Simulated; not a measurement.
# The substitutional impurity Si_Zn in ZnO (P6_3mc) at charge +2, part 2 of 2

Wanted: the geometry of Si_Zn at charge +2 in ZnO (P6_3mc), and the states that it brings. We take a cell of 72 host atoms with 1 Zn taken out and 1 Si put in.

Plane-wave PAW DFT, PBE; relaxation and single points of a defect supercell at fixed charge in a uniform background.

So far: Set-up; Geometry, PBE.

## (2) Geometry, PBE (continued)

Level of this step: plane-wave PAW DFT, PBE; relaxation of all atoms of a defect supercell at fixed charge in a uniform background; PAW set soft_1.

Step by step:

```csv
step,energy less that of the first step (eV),largest force component (eV/Å)
1,0.0000,3.6046
2,-1.8364,3.4976
3,-3.8539,0.5717
4,-3.9063,0.2722
5,-3.9472,0.0372
6,-3.9480,0.0490
7,-3.9481,0.0248
8,-3.9481,0.0006
9,-3.9481,0.0006
```

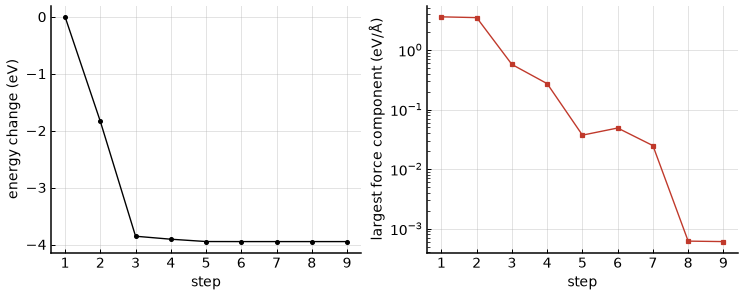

Energy and largest force along the relaxation.

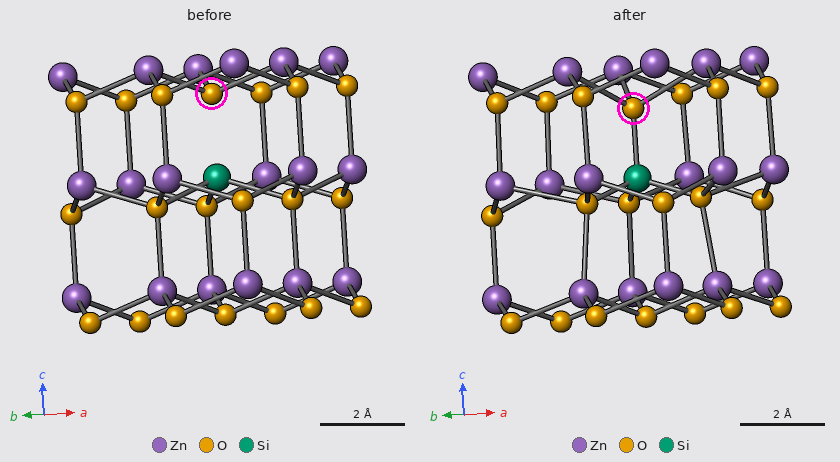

Before and after: the atoms that start within 5 Å of the centre. O35, which moves most, is ringed if it is among them.

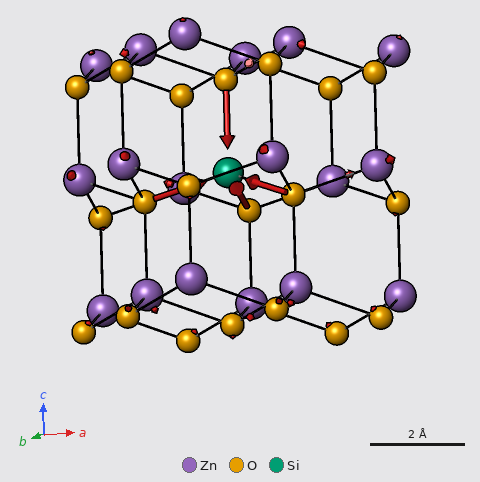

Displacements in the relaxation from the typed sites near the centre, exaggerated, the mean shift taken out; the longest in the cell stands for 0.32 Å.

The atoms that moved most (Å, from the sites as typed, ahead of the random displacement, the mean shift of all atoms taken out):

```csv
atom,dx,dy,dz,length
O35,0.000,0.000,-0.321,0.321
O48,0.000,-0.303,0.099,0.319
O40,-0.262,0.151,0.099,0.319
O16,0.262,0.151,0.099,0.319
Zn26,-0.017,-0.052,0.021,0.059
Zn66,0.053,0.012,0.021,0.058
Zn10,-0.037,0.041,0.021,0.058
Zn58,0.037,0.040,0.021,0.058
```

The largest force component ends at 0.0006 eV/Å, within the tolerance of 0.008 eV/Å. The energy fell by 3.95 eV, counted from the randomly displaced start.

Neighbours of Si34 at the end:

```csv
atom,distance (Å)
O35,1.681
O40,1.682
O16,1.682
O48,1.682
Zn33,3.272
Zn9,3.272
Zn41,3.272
Zn37,3.278
Zn13,3.278
Zn45,3.278
O39,3.316
Zn42,3.317
Zn2,3.317
Zn58,3.317
Zn10,3.317
Zn66,3.317
```

## (3) Single point on the relaxed structure

Defect states can disperse in a cell of this size, so the energy is taken again at a 2×2×2 shifted mesh, on the relaxed structure. This run also reports how far each state near the gap is spread, and the spin density at the nuclei.

The sampling is now a 2×2×2 shifted mesh.

Contents of qp2_M2.point/input.yaml:

```yaml
crystal:
  checkpoint: "../qp2_M2.relax_smeared.run"
  host: checkpoint
total_charge: 2
basis:
  ecutwfc: 420
  xc_grid: 2
hamiltonian:
  xc: pbe
  pseudopotentials: { kind: paw, paw: { folder: soft_1 } }
kpoints:
  mp_grid: { grid: [2, 2, 2], shift: [0.5, 0.5, 0.5] }
magnetization:
  spin_polarized: true
  initial_magnetization: 2
  spin_locking: { lock_magnetization: hard }
scf:
  occupations: { method: fermi_dirac, width: 0.01 }
  max_iter: 60
output:
  forces: true
  eigenvalues: true
  charged_corrections:
    epsilon: [5.21, 5.21, 5.27]
    static_epsilon: [10.46, 10.46, 11.47]
    defect_position: [0.444444, 0.555556, 0.000729]
  eigenstates: { localisation: true }
  populations: true
  efg: {}
  band_densities: [{ bands: [v1, v1] }, { bands: [c1, c1] }]
  write_density: true
  write_potential: true
  volumetric_format: npy
  elf: true
checkpoint:
  read: "../qp2_M2.relax_smeared.run"
  write: "../qp2_M2.point.run"
  compress: false
  write_wavefunctions: false
  write_every: 100000
```

The run is started by

```
$ dft run input.yaml --threads 4 --pin off --max-ram 7536MiB --backend cpu --events-out ev --progress --plain --runs-dir out
```

Numbers of over 12 decimals in the logs are rounded to 6 here.

The program printed:

```text
[...]
Warning: the atoms were moved onto the symmetric positions of the space group found under crystal.symmetry.tolerance 1.0e-5 (fractional; [...]
Warning: crystal.symmetry: narrowed to the stabiliser of the k-point mesh — unitary ops 6 → 2; [...]
Warning: checkpoint.read: the run can stay near the saved state's solution: 13 site(s) moved relative to the saved geometry (max |Δs| = 4.963e-6 fractional); [...]
crystal.checkpoint: the structure is that of <dir>, a `relax` run, at its step 9: its result, under pbe at a charge of 2 e; 72 atoms read, 0 with a starting moment; crystal.structure_sha256 for this input is
[...]
Crystal: 72 atoms, lattice volume = 887.815 Å³
Basis set: ecut = 420 eV, 17399 PW (Γ), exchange–correlation on 144×144×144 points (8 copies of the dense FFT grid, shifted against one another)
Bands: 392, of which v1, the nominal top of the filled ones, is band 319 counted from 1 (318 counted from 0)
Symmetry: 2 space group operations
k-points: 3 of 8 (time reversal used)
[...]
Starting moments: Σ|m| = 2 μB on 72 of 72 sites; this step starts from the density that it was given
[...]
SCF iter   1: F=—  HF=-137260.236986 eV  |F-HF|=—  |Δ(HF+E_count)|=         —  Δρ=1.63e-3 (↑1.02e-3 ↓1.63e-3)  dr2=5.60e-2  dr2_m=2.40e-3  M=2.000 μB ∫|m|=2.000 μB  β_m=0.30  ethr=1.01e-5  ⟨swp⟩=4.3  Hψ=14624  notcnv=0
[...]
spin=Collinear: Kerker preconditioning applied to the charge; magnetization (m = ρ↑ − ρ↓) channel mixes plain (no charge-response kernel on spin).
SCF iter   2: F=—  HF=-137260.227847 eV  |F-HF|=—  |Δ(HF+E_count)|=   9.14e-3  Δρ=9.01e-4 (↑5.46e-4 ↓9.01e-4)  dr2=1.63e-2  dr2_m=1.37e-3  M=2.000 μB ∫|m|=2.000 μB  β_m=0.45  ethr=8.77e-6  ⟨swp⟩=2.8  Hψ=3394  notcnv=0  defer=1
[...]
SCF iter  13: F=-137260.226488 eV  HF=-137260.226488 eV  |F-HF|=3.78e-9  |Δ(HF+E_count)|=   1.30e-8  Δρ=6.21e-7 (↑4.91e-7 ↓6.21e-7)  dr2=1.14e-8  dr2_m=1.67e-10  M=2.000 μB ∫|m|=2.001 μB  ethr=1.57e-11  ⟨swp⟩=7.0  Hψ=13647  notcnv=0
SCF 1 converged in 13 iterations: F = -137260.226488 eV  dr2 = 1.14e-8
[...]
SCF converged after 13 iterations
Stability checked in part: among states of this total moment the steps that led to this state did not find it unstable. No probe was made; neither looks for a lower state of another moment (fixed_total_moment; see scf.lower_state_search)
Magnetization: 2.0000 μB (320.0000 up, 318.0000 down)
Absolute magnetization: 2.0027 μB (∫|ρ↑−ρ↓|, with the PAW one-centre terms)
[...]
Per-site moments (μB) at R_I (Å): [(0.00975267, 0.824167), (0.00533654, 0.813589), (0.023592, 0.814040), [... 69 left out ...]
Free energy (F): -137260.226488 eV
[...]
Internal energy: -137260.219874 eV  (E = F + TS)
E sigma→0 (E₀):  -137260.223181 eV
Entropy (-TS):   -0.006614 eV (-0.092 meV/atom)
Fermi energy:    7.562063 (↑ 9.031012, ↓ 6.449776) eV
[...]
--- Forces (eV/Å), atoms counted from 1 ---
  atom   1  Zn    -0.00002246     0.00893031    -0.00677892
  atom   2  Zn    -0.00986715     0.01520982    -0.01781407
  [... 6 atoms left out ...]
  atom   9  Zn     0.01828400     0.00344201    -0.01114629
  [... 3 atoms left out ...]
  atom  13  Zn     0.00252266    -0.00242633    -0.00528688
  [... 2 atoms left out ...]
  atom  16  O     -0.05262174    -0.02830411    -0.02489568
  [... 16 atoms left out ...]
  atom  33  Zn    -0.01233603     0.00712221    -0.01194402
  atom  34  Si    -0.00440267     0.00254189     0.00884475
  atom  35  O     -0.00140667     0.00081214     0.11500065
  [... 4 atoms left out ...]
  atom  40  O      0.05976703    -0.03450651    -0.02544071
  atom  41  Zn     0.00616113    -0.01755541    -0.01114629
  [... 3 atoms left out ...]
  atom  45  Zn     0.00336260    -0.00097152    -0.00528688
  [... 2 atoms left out ...]
  atom  48  O     -0.00179879     0.05972382    -0.02489568
  [... 24 atoms left out ...]
  max |Σ_I F_I| component: 2.35e-4 eV/Å
--- PAW observables at the nuclei: V_zz in 10²¹ V/m², potentials from the cell's mean, atoms counted from 1 ---
  [... 16 lines on atoms farther from the defect left out ...]
  atom   9  Zn V_zz =    +5.857542   η = 0.1738   by run symmetry: allowed
            electrostatic potential = -3944.147340 V   contact ρ = 170019.866139 e/Å³   contact ρ_s (e/Å³): all electrons +0.674389, valence +0.686811
  [... 6 lines on atoms farther from the defect left out ...]
  atom  13  Zn V_zz =    +5.939813   η = 0.0117   by run symmetry: allowed
[...]
atom  16  O  V_zz =    +4.767833   η = 0.0269   by run symmetry: allowed
[...]
atom  33  Zn V_zz =    +5.808867   η = 0.1781   by run symmetry: allowed
[...]
atom  34  Si V_zz =    +0.078553   η = 0.0553   by run symmetry: allowed
[...]
atom  35  O  V_zz =    +4.754496   η = 0.0120   by run symmetry: allowed
[...]
atom  40  O  V_zz =    +4.829934   η = 0.0104   by run symmetry: allowed
[...]
atom  41  Zn V_zz =    +5.857542   η = 0.1738   by run symmetry: allowed
[...]
atom  45  Zn V_zz =    +5.939813   η = 0.0117   by run symmetry: allowed
[...]
atom  48  O  V_zz =    +4.767833   η = 0.0269   by run symmetry: allowed
[...]
F Makov-Payne    = n/a  (the rows are of the electrons' constant alone; dft place-levels tells what screens the charge)
[...]
--- Band table (eV; the first three rows and the last of 6) ---
[...]
[... further k-points left out ...]
--- Löwdin populations: 72 sites ---
  site symbol       q [e]    m [muB]
     0     Zn     10.5626     0.0183
     1     Zn     10.5746     0.0210
  [... 6 atoms left out ...]
     8     Zn     10.5653     0.0191
  [... 3 atoms left out ...]
    12     Zn     10.5650     0.0204
  [... 2 atoms left out ...]
    15      O      6.9961     0.0098
  [... 16 atoms left out ...]
    32     Zn     10.5651     0.0195
    33     Si      2.4890     0.0086
    34      O      7.0010     0.0105
  [... 4 atoms left out ...]
    39      O      6.9961     0.0103
    40     Zn     10.5653     0.0191
  [... 3 atoms left out ...]
    44     Zn     10.5650     0.0204
  [... 2 atoms left out ...]
    47      O      6.9961     0.0098
  [... 24 atoms left out ...]
  spilling = 0.009120 (of n_electrons = 638.000000)
--- Band densities, each state counted as filled ---
  window                                       electrons  max residual (eV)  cut levels
  bands: [v1, v1]                    1.000000 + 1.000000             5.5e-5           0
  bands: [c1, c1]                    1.000000 + 1.000000             1.5e-4           0
```

The job ended after 7.5 min (4 threads of Arm Neoverse N1, shared host; peak memory 5.3 GiB; 30 min of CPU time).

The column dr2 measures how far the density is from self-consistency, as an energy; F and HF (Harris–Foulkes) agree once it is small.

Under PBE at a 2×2×2 shifted mesh the largest force component on this structure is 0.12 eV/Å, so it isn't at rest in these settings.

From eigenstates.tsv, first k-point; energies on the run's zero. The participation number counts the atoms that a state is spread over, of 72; bands count from 0.

```csv
spin,band,energy (eV),occupation,participation,largest share on,share
down,313,6.164,1.00,45.5,O7,0.05
down,314,6.215,1.00,46.6,O44,0.04
down,315,6.241,1.00,42.2,O51,0.04
down,316,6.258,1.00,46.8,O36,0.05
down,317,6.365,1.00,50.4,O23,0.03
down,318,6.445,0.62,46.3,O52,0.04
down,319,8.728,0.00,70.3,O56,0.02
down,320,9.525,0.00,58.3,Zn10,0.03
down,321,9.567,0.00,59.2,Zn26,0.03
down,322,9.824,0.00,69.2,Zn13,0.02
down,323,10.391,0.00,55.1,Zn9,0.03
up,314,6.161,1.00,48.2,O44,0.04
up,315,6.198,1.00,44.7,O51,0.04
up,316,6.209,1.00,50.4,O36,0.04
up,317,6.323,1.00,50.6,O23,0.03
up,318,6.391,1.00,48.3,O52,0.04
up,319,8.674,1.00,70.3,O56,0.02
up,320,9.472,0.00,58.4,Zn10,0.03
up,321,9.516,0.00,59.3,Zn33,0.03
up,322,9.774,0.00,69.2,Zn13,0.02
up,323,10.340,0.00,55.1,Zn9,0.03
up,324,10.397,0.00,56.2,O31,0.03
```

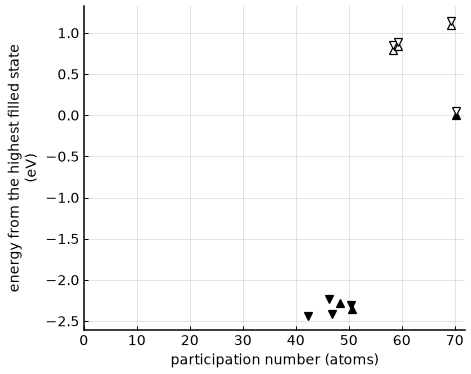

States next to the filling edge at the first k-point: energy against spread. Filled marks are occupied, open marks empty; triangles up and down are the spins.

Valence electrons by atom (Löwdin), nearest atoms first, with the excess over far atoms of the same element, which can also hold differences between inequivalent host sites (the log counts sites from 0):

```csv
atom,distance from the centre (Å),electrons,excess
Si34,0.00,2.489,-
O16,1.68,6.996,-0.249
O48,1.68,6.996,-0.249
O35,1.68,7.001,-0.244
O40,1.69,6.996,-0.248
Zn9,3.27,10.565,0.004
Zn41,3.27,10.565,0.004
Zn33,3.28,10.565,0.003
```

The largest moments in the atoms' spheres: O4 0.05, O68 0.05, O20 0.05, O55 0.05, O28 0.04, O60 0.04 μB.

Contact couplings A = (2/3) μ0 ge μB gN μN ρs / (2S h), for each element's most abundant magnetic isotope:

```csv
atom,isotope,distance from the centre (Å),contact spin density (e/Å³),A (MHz)
O56,17O,5.05,0.483,-21.7
O32,17O,5.05,0.475,-21.3
O64,17O,5.05,0.475,-21.3
O40,17O,1.69,0.435,-19.5
O16,17O,1.68,0.416,-18.7
O48,17O,1.68,0.416,-18.7
O8,17O,3.84,0.395,-17.8
O72,17O,3.84,0.395,-17.8
O36,17O,4.98,0.394,-17.7
O24,17O,3.84,0.393,-17.7
```

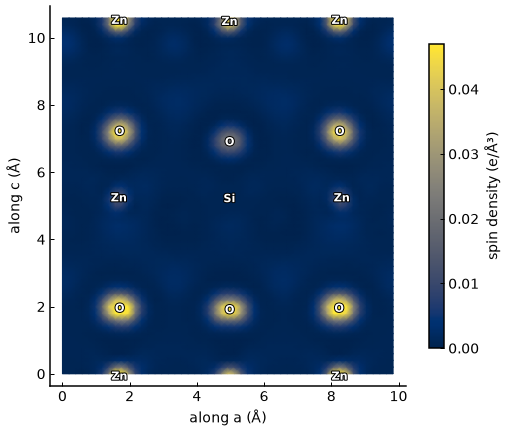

Spin density in the ac plane at fractional y = 0.556, through the centre, with atoms of Zn and O and Si within 0.45 Å of it.

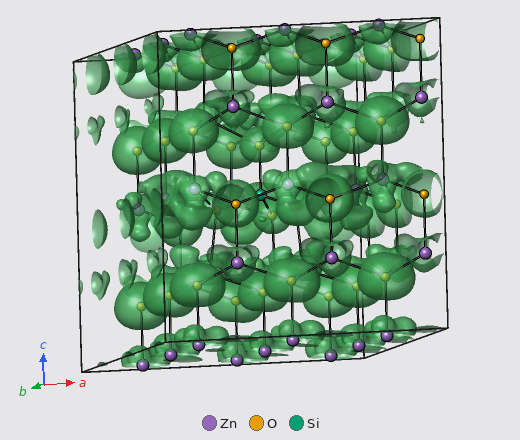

Surface of spin density = 0.0018 e/Å³, which holds about 70 % of the integral of its size.

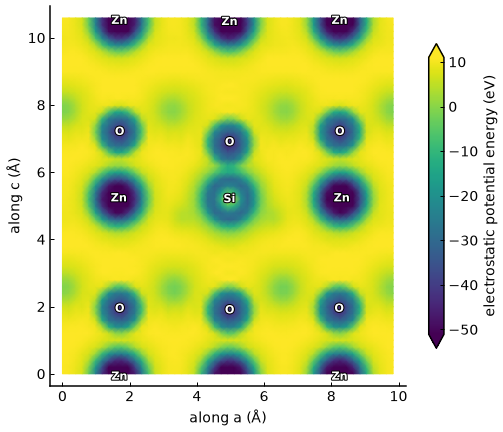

Electrostatic potential energy in the ac plane at fractional y = 0.556, through the centre, with atoms of Zn and O and Si within 0.45 Å of it. With pseudopotentials it is smooth inside the atoms' cores, unlike the true potential.

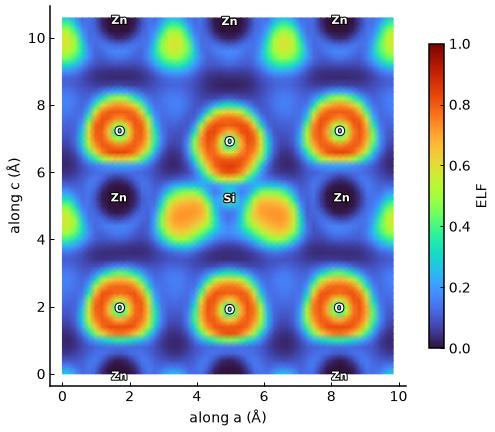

ELF in the ac plane at fractional y = 0.556, through the centre, with atoms of Zn and O and Si within 0.45 Å of it. It is the smooth field of the valence electrons, not physical close to the nuclei.

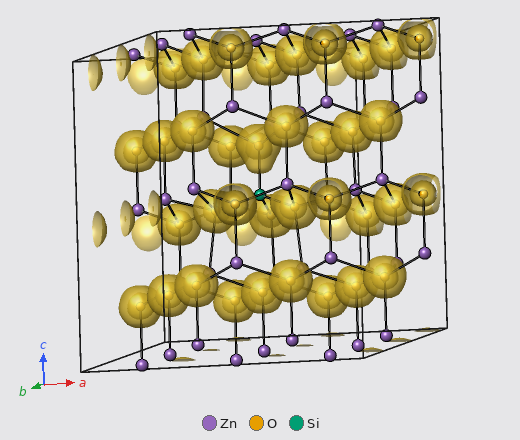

Surface of ELF = 0.77.

From the caveats of place-levels on the PBE run of this state at a 2×2×2 shifted mesh, each cut to its opening words:

- charge +2 (2 μB): it parts from the run at its places by a charge that spreads by about 3.3 Å along one vector (1.5 Å or more is wide), by its potential at epsilon [5.21, 5.21, [...]
- charge +2 (2 μB): its moments are held at its close (magnetization.spin_locking), by a field of 1.112 eV a Bohr magneton, and its energy and levels are of the state that this [...]

## (4) What came out

```json
{"charge": "+2", "total moment": "2.00 μB, locked in the input", "energy over the lowest state of this charge, uncorrected": "1.89 eV", "energy gained in the first finished relaxation of this state as set up": "3.95 eV, from the randomly displaced start", "largest displacement from the ideal sites": "0.32 Å", "neighbours of Si34": "O 1.68, O 1.68, O 1.68, O 1.68, Zn 3.27, Zn 3.27, Zn 3.27, Zn 3.28, Zn 3.28, Zn 3.28, O 3.32, Zn 3.32, Zn 3.32, Zn 3.32 Å", "move of Si34 off its site": "0.00 Å", "states at the filling edge": "filled in part", "largest moment in an atom's sphere": "0.05 μB on O4; 5 others come within a tenth of that"}
```

At charge +2 the cell relaxes by 3.95 eV from its start (a figure that depends in part on that start) in its first finished relaxation; after the last one (PBE) atoms stand up to 0.32 Å from the ideal sites. place-levels (PBE) holds charge +2 at 0 μB (lowest) and 2 μB (1.72 eV over the lowest). Another run of this charge, with another spin or start, lies 1.89 eV lower under PBE at a 2×2×2 shifted mesh, so this is not the ground state. The energy fell by 3.948 eV from the randomly displaced start; against the sites as typed, O35 ends farthest off, by 0.32 Å, once the mean shift is taken out. Under PBE at a 2×2×2 shifted mesh, some levels at the filling edge are filled in part, under a smearing of 0.01 eV. Under PBE the spin or a carrier reads as spread out; as far as it is, those hyperfine couplings shrink as the cell grows and aren't those of a centre alone. What this leaves open: PBE makes the gap too small and tends to spread out bound carriers; force components of up to 0.12 eV/Å remain in a run at the final settings.

[Logs are printed without paths, hosts, clocks, repeated set-up lines and the standing remarks that a program may print on its own settings, such as how far it seeks lower states.]

[Hosts, paths, dates, database ids (printed as entryN), source tags and the programs' standing remarks are cut or masked in the printed files.]

[A defect's name tells the site on which it was built; relaxed atoms can leave that site.]

[For some hosts the program warned that the k-mesh of the response run may be too coarse for force constants and the static dielectric constant; such warnings are not shown here.]
